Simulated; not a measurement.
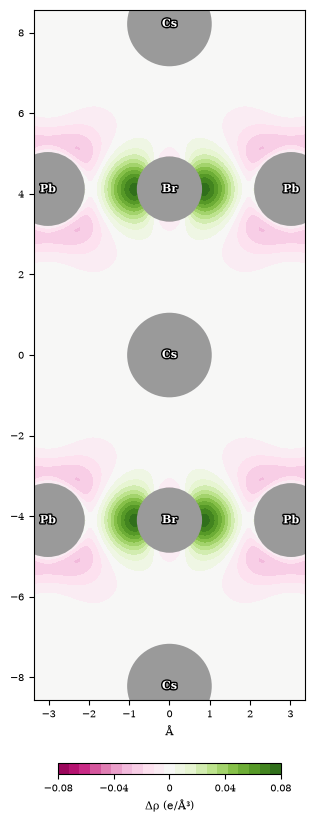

Figure 1: CsPbBr3. Density of the crystal less the densities of its Pb sublattice and of the rest (Cs and Br), each computed alone with the atoms in place (the rest with spin, the Pb sublattice without): a map on the (011) plane of the conventional cell, with grey discs over the atomic cores. Cores are masked to 1.0 Å (Cs), 0.9 Å (Pb) and 0.8 Å (Br).

Space group Amm2. The cell comes from a database of computed structures, not from a measurement.

All numbers below come from an electronic-structure code, DFT PBE, scalar-relativistic, plane waves, PAW.

Core electrons are frozen (PAW), so the fields are smoothed inside the atomic spheres.

**Which way does charge flow, and where does it go?**

Over the whole cell, outside the masked cores, the largest gain, 0.07 e/Å³, lies 0.9 Å from a bromine nucleus, and the largest loss, 0.03 e/Å³, lies 1.2 Å from a lead nucleus.
- About 0.6 e is rearranged for each Pb atom.
- By Bader's partition Pb carries +1.13 e, so it gives electrons to the rest.

**How much energy binds the Pb sublattice to the rest, with both frozen?**

E(crystal) − E(Pb sublattice) − E(rest) is −7.7 eV for each Pb atom (negative: bound). The references are the frozen sublattices, not the elements, so this isn't a formation energy. A moment in a sublattice run without spin would make it less negative.

Run times: 3 timed runs behind this (inputs of 2 to 10 atoms) needed 7 to 65 s of wall time each, on 2 threads of Arm Neoverse V2. Launch command: `dft run input.yaml --threads 2 --pin off --max-ram 4096MiB --backend cpu --events-out ev --progress --plain --runs-dir out`. The hosts were shared, and the program was a development build.
